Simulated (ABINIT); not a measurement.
# Mg2Ge (Fm-3m): G0W0 with ABINIT, start to end

How does a plane-wave GW calculation on Mg2Ge (Fm-3m) run from the first input to the gap?

Main program and level: ABINIT 10.8.3; PBE and many-body steps on it, plane waves.

The database entry behind the starting cell differs from later determinations by our own check (0.1 to 0.3 % short, probably kX units), so it need not match the best structure at ambient conditions.

### 1. The structure

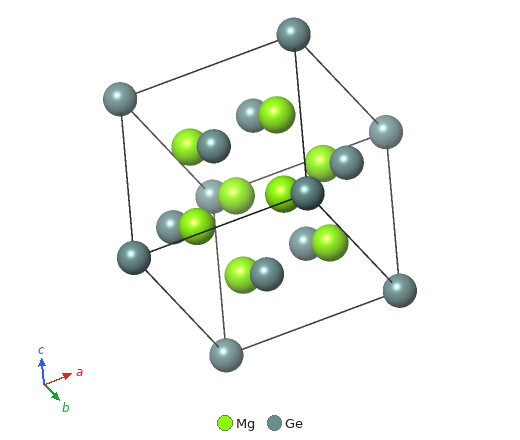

The starting structure, seen from a free direction (magnesium green, germanium teal). This picture shows the conventional cell, with its axes. Some periodic images of atoms are drawn too.

Structure file:

```cif
data_structure
_symmetry_space_group_name_H-M 'P 1'
_symmetry_Int_Tables_number 1
_cell_length_a 4.5099
_cell_length_b 4.5099
_cell_length_c 4.5099
_cell_angle_alpha 60.000
_cell_angle_beta 60.000
_cell_angle_gamma 60.000
_cell_volume 64.86
loop_
_atom_site_label
_atom_site_type_symbol
_atom_site_fract_x
_atom_site_fract_y
_atom_site_fract_z
_atom_site_occupancy
Mg1 Mg 0.25000 0.25000 0.25000 1
Mg2 Mg 0.75000 0.75000 0.75000 1
Ge3 Ge 0.00000 0.00000 0.00000 1
```

The cell and positions come from the Crystallography Open Database and are kept as given unless a step says otherwise.

### 2. Ground state

This step: ABINIT 10.8.3; DFT, PBE, plane waves, norm-conserving pseudopotentials.

The ground-state density comes first.

The input, run.abi:

```
acell 3*1.0 Angstrom
rprim 
  -0.000000000000 3.189000000000 3.189000000000
  3.189000000000 -0.000000000000 3.189000000000
  3.189000000000 3.189000000000 -0.000000000000
ntypat 2
znucl 12 32
natom 3
typat 1 1 2
xred 
  0.250000000000 0.250000000000 0.250000000000
  0.750000000000 0.750000000000 0.750000000000
  0.000000000000 0.000000000000 0.000000000000
pp_dirpath "pseudos"
pseudos "Mg.upf, Ge.upf"
ecut 56
ngkpt 6 6 6
nshiftk 1
shiftk 0 0 0
kptopt 1
chksymbreak 0
nband 26
occopt 1
tolvrs 1e-10
nstep 60
prtwf 0
optforces 0
optstress 0
indata_prefix "in"
outdata_prefix "out"
tmpdata_prefix "tmp"
```

Launch:

```
> OMP_NUM_THREADS=1 mpirun -n 4 abinit run.abi > log
```

Numbers of over 12 decimals in the logs are rounded to 6 here.

Log:

```text
.Version 10.8.3 of ABINIT. v10.8.2 released Aug 2026.

 Symmetries : space group Fm -3 m (#225); Bravais cF (face-center cubic)
================================================================================
 Values of the parameters that define the memory need of the present run
     intxc =       0    ionmov =       0      iscf =       7    lmnmax =       6
     lnmax =       6     mgfft =      60  mpssoang =       3    mqgrid =    3001
     natom =       3  nloc_mem =       1    nspden =       1   nspinor =       1
    nsppol =       1      nsym =      48    n1xccc =    2501    ntypat =       2
    occopt =       1   xclevel =       2
-    mband =          26        mffmem =           1         mkmem =           4
       mpw =        8800          nfft =      216000          nkpt =          16
================================================================================
  Rough estimation (10% accuracy) of disk space for files :
================================================================================

--------------------------------------------------------------------------------
------------- Echo of variables that govern the present computation ------------
--------------------------------------------------------------------------------
 -outvars: echo values of preprocessed input variables --------
            acell      1.8897261259E+00  1.8897261259E+00  1.8897261259E+00 Bohr

      chksymbreak           0
             ecut      5.60000000E+01 Hartree
-          fftalg         312

              ixc     -101130
              kpt      0.00000000E+00  0.00000000E+00  0.00000000E+00
                       1.66666667E-01  0.00000000E+00  0.00000000E+00
                       3.33333333E-01  0.00000000E+00  0.00000000E+00
                       5.00000000E-01  0.00000000E+00  0.00000000E+00
                       1.66666667E-01  1.66666667E-01  0.00000000E+00
                       3.33333333E-01  1.66666667E-01  0.00000000E+00
                       5.00000000E-01  1.66666667E-01  0.00000000E+00
                      -3.33333333E-01  1.66666667E-01  0.00000000E+00
                      -1.66666667E-01  1.66666667E-01  0.00000000E+00
   [... 5 further rows ...]
                      -3.33333333E-01  3.33333333E-01  1.66666667E-01
                      -3.33333333E-01  5.00000000E-01  1.66666667E-01
         kptrlatt        6    0    0      0    6    0      0    0    6
          kptrlen      5.11351618E+01
P           mkmem           4
            natom           3
            nband          26
            ngfft          60      60      60
             nkpt          16
            nstep          60
             nsym          48
           ntypat           2
              occ      2.000000  2.000000  2.000000  2.000000  2.000000  2.000000
                       2.000000  2.000000  2.000000  2.000000  2.000000  2.000000
                       2.000000  2.000000  2.000000  2.000000  2.000000  2.000000
                       2.000000  2.000000  2.000000  0.000000  0.000000  0.000000
                       0.000000  0.000000
        optforces           0
        optstress           0
            prtwf           0
            rprim     -0.0000000000E+00  3.1890000000E+00  3.1890000000E+00
[...]
spgroup         225

           tolvrs      1.00000000E-10

             xred      2.5000000000E-01  2.5000000000E-01  2.5000000000E-01
[...]
znucl       12.00000   32.00000

================================================================================

 chkinp: Checking input parameters for consistency.

================================================================================
== DATASET  1 ==================================================================
-   mpi_nproc: 4, omp_nthreads: 1 (-1 if OMP is not activated)

--- !DatasetInfo
iteration_state: {dtset: 1, }
dimensions: {natom: 3, nkpt: 16, mband: 26, nsppol: 1, nspinor: 1, nspden: 1, mpw: 8800, }
cutoff_energies: {ecut:  56.0, pawecutdg:  -1.0, }
electrons: {nelect:   4.20000000E+01, charge:   0.00000000E+00, occopt:   1.00000000E+00, tsmear:   1.00000000E-02, }

 Real(R)+Recip(G) space primitive vectors, cartesian coordinates (Bohr,Bohr^-1):
 R(1)=  0.0000000  6.0263366  6.0263366  G(1)= -0.0829691  0.0829691  0.0829691
 R(2)=  6.0263366  0.0000000  6.0263366  G(2)=  0.0829691 -0.0829691  0.0829691
 R(3)=  6.0263366  6.0263366  0.0000000  G(3)=  0.0829691  0.0829691 -0.0829691
 Unit cell volume ucvol=  4.3771372E+02 bohr^3
 Angles (23,13,12)=  6.00000000E+01  6.00000000E+01  6.00000000E+01 degrees

 getcut: wavevector=  0.0000  0.0000  0.0000  ngfft=  60  60  60
         ecut(hartree)=     56.000   => boxcut(ratio)=   2.08989

--- Pseudopotential description ------------------------------------------------
- Mg Generated using ONCVPSP code by D. R. Hamann
- 12.00000  10.00000  171031                  znucl, zion, pspdat
12 -101130 1 -1 1510                          pspcod,pspxc,lmax,lloc,mmax
     nproj     2     2     0
  pspatm : epsatm=    9.22893308
         --- l  ekb(1:nproj) -->
[...]
pspatm: atomic psp has been read  and splines computed

- Ge Generated using ONCVPSP code by D. R. Hamann
- 32.00000  22.00000  171031                  znucl, zion, pspdat
12 -101130 2 -1 1560                          pspcod,pspxc,lmax,lloc,mmax
     nproj     2     2     2
  pspatm : epsatm=   22.66992952
         --- l  ekb(1:nproj) -->
[...]
pspatm: atomic psp has been read  and splines computed

   1.72736742E+03                                ecore*ucvol(ha*bohr**3)
--------------------------------------------------------------------------------

_setup2: Arith. and geom. avg. npw (full set) are    8762.319    8762.309

================================================================================

--- !BeginCycle
iteration_state: {dtset: 1, }
solver: {iscf: 7, nstep: 60, nline: 4, wfoptalg: 0, }
tolerances: {tolvrs: 1.00E-10, }

     iter   Etot(hartree)      deltaE(h)  residm     vres2
 ETOT  1  -396.34604057274    -3.963E+02 1.095E+00 7.244E+02
 ETOT  2  -398.15824151621    -1.812E+00 6.790E-02 3.170E+03
 ETOT  3  -398.40252668550    -2.443E-01 2.405E-03 7.375E+02
 ETOT  4  -398.46453849185    -6.201E-02 2.542E-03 1.987E+01
 ETOT  5  -398.46673724359    -2.199E-03 1.639E-04 1.036E+00
 ETOT  6  -398.46681082964    -7.359E-05 5.542E-05 1.568E-03
 ETOT  7  -398.46681079152     3.812E-08 1.483E-05 1.677E-03
 ETOT  8  -398.46681091352    -1.220E-07 6.978E-05 1.583E-04
 ETOT  9  -398.46681092772    -1.420E-08 8.669E-06 1.421E-05
 ETOT 10  -398.46681092891    -1.189E-09 1.243E-04 6.470E-08
 ETOT 11  -398.46681092888     3.348E-11 1.203E-05 6.753E-10
 ETOT 12  -398.46681092887     1.876E-12 1.801E-04 3.408E-12

 At SCF step   12       vres2   =  3.41E-12 < tolvrs=  1.00E-10 =>converged.

--- !ResultsGS
iteration_state: {dtset: 1, }
comment   : Summary of ground state results
lattice_vectors:
- [ -0.0000000,   6.0263366,   6.0263366, ]
- [  6.0263366,  -0.0000000,   6.0263366, ]
- [  6.0263366,   6.0263366,  -0.0000000, ]
lattice_lengths: [   8.52253,    8.52253,    8.52253, ]
lattice_angles: [ 60.000,  60.000,  60.000, ] # degrees, (23, 13, 12)
lattice_volume:   4.3771372E+02
convergence: {deltae:  1.876E-12, res2:  3.408E-12, residm:  1.801E-04, diffor:  0.000E+00, }
etotal    :  -3.98466811E+02
entropy   :   0.00000000E+00
fermie    :   1.82424901E-01
cartesian_stress_tensor: null
pressure_GPa: null
xred      :
- [  2.5000E-01,   2.5000E-01,   2.5000E-01, Mg]
- [  7.5000E-01,   7.5000E-01,   7.5000E-01, Mg]
- [  0.0000E+00,   0.0000E+00,   0.0000E+00, Ge]
cartesian_forces: null
force_length_stats: {min: null, max: null, mean: null, }

 Integrated electronic density in atomic spheres:
 ------------------------------------------------
 Atom  Sphere_radius  Integrated_density
[...]
2        2.00000          8.29504452
    3        2.00000         19.57767698
================================================================================

 ----iterations are completed or convergence reached----

 Mean square residual over all n,k,spin=   43.580E-08; max=  18.006E-05
 reduced coordinates (array xred) for    3 atoms
       0.250000000000      0.250000000000      0.250000000000
       0.750000000000      0.750000000000      0.750000000000
       0.000000000000      0.000000000000      0.000000000000
 rms dE/dt=  0.0000E+00; max dE/dt=  0.0000E+00; dE/dt below (all hartree)
    1       0.000000000000      0.000000000000      0.000000000000
    2       0.000000000000      0.000000000000      0.000000000000
    3       0.000000000000      0.000000000000      0.000000000000

 cartesian coordinates (angstrom) at end:
    1      1.594500     1.594500     1.594500
    2      4.783500     4.783500     4.783500
    3      0.000000     0.000000     0.000000
 length scales=  1.889726125908  1.889726125908  1.889726125908 bohr
              =  1.000000000000  1.000000000000  1.000000000000 angstroms
 prteigrs : about to open file out_EIG
 Fermi (or HOMO) energy (hartree) =   0.18242   Average Vxc (hartree)=  -0.34152
 Eigenvalues (hartree) for nkpt=  16  k points:
 kpt#   1, nband= 26, wtk=  0.00463, kpt=  0.0000  0.0000  0.0000 (reduced coord)
  -5.80048   -3.85741   -3.85741   -3.85741   -2.61608   -2.61597   -1.39517   -1.39517
  -1.39517   -1.39467   -1.39467   -1.39467   -0.68688   -0.68688   -0.68688   -0.68622
  -0.68622   -0.17647    0.18242    0.18242    0.18242    0.22084    0.28571    0.28571
   0.28571    0.40768
 prteigrs : prtvol=0 or 1, do not print more k-points.

--- !EnergyTerms
iteration_state     : {dtset: 1, }
comment             : Components of total free energy in Hartree
kinetic             :  2.01821718366812E+02
hartree             :  1.73734337201377E+02
xc                  : -4.34315208201681E+01
Ewald energy        : -1.68414749635494E+02
psp_core            :  3.94634062563900E+00
local_psp           : -4.57915678571502E+02
non_local_psp       : -1.08207258095538E+02
total_energy        : -3.98466810928874E+02
total_energy_eV     : -1.08428342983899E+04
band_energy         : -6.85278606351401E+01

== END DATASET(S) ==============================================================
================================================================================

 -outvars: echo values of variables after computation  --------
           etotal     -3.9846681093E+02
            nband          26
             nkpt          16
          spgroup         225
 [... the other variables as echoed above ...]

 Calculation completed.
```

Run time: 21 s. Hardware: 4 MPI ranks of AMD EPYC 9R45, shared host; peak memory 0.6 GiB.

Numbers from this step:

| Quantity | Value |
| --- | --- |
| total energy | -10842.8343 eV |
| gap | 0.1350 eV |
| k of the valence top | 0, 0, 0 |
| k of the conduction bottom | 0.5, 0.5, 0 |
| least direct gap | 1.045 eV |

The gap is indirect, with the least direct gap 0.91 eV higher.

(Continued in part 2 of 3.)

[Paths, hosts, dates, memory and timing lines, banners, echoed tables and standing remarks are left out of the program output.]

[Logs are printed without paths, hosts, clocks, repeated set-up lines and the standing remarks that a program may print on its own settings, such as how far it seeks lower states.]

[Runs of the session that timed out or met a known fault of the program may be left out.]

[Hosts, paths, dates, database ids (printed as entryN), source tags and the programs' standing remarks are cut or masked in the printed files.]

[G0W0 gaps are taken among the corrected bands and points alone; a level outside them can change the order at an edge.]

[Where the unnamed code stands beside ABINIT at settings called matched, ABINIT's density can come from a denser mesh and the files from another edition; pairs whose starting gaps differed by over 0.03 eV were left out, so agreement reads better than it is.]
